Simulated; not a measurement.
# Complex band structure of Ag₃SI

Ag₃SI in the trigonal space group R3, with a = 7.006 Å and c = 8.601 Å. The states were computed for this cell by PBE. Shown are waves along the normal of the (101) plane, without any component across it: on the right those that travel, on the left how fast the others decay. Energies count from the highest filled level.

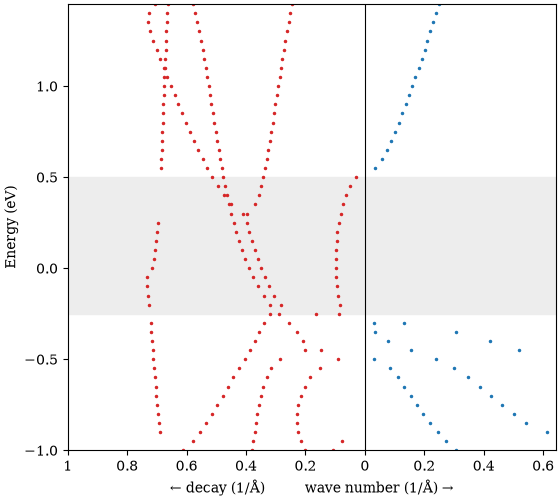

In the shaded range no wave travels along this direction; there every state dies off. The slowest one falls off by a factor e over 10.1 Å where it decays the fastest, 0.3 eV above the lower edge of that range. The chance to tunnel goes with the square of the amplitude: a layer 2.0 nm thick passes of the order of exp(−2 × 0.10 × 20) = 0.02 of the waves at that energy. PBE makes the gap too small as a rule, and with it the decay. Whether Ag₃SI takes this structure at room conditions isn't tested here.

Measured cost: 97 s on 2 threads of Arm Neoverse N1, shared host (SCF and transmission, PBE, Ag3SI, 5 atoms, k-mesh 5×5×5, cutoff 420 eV).
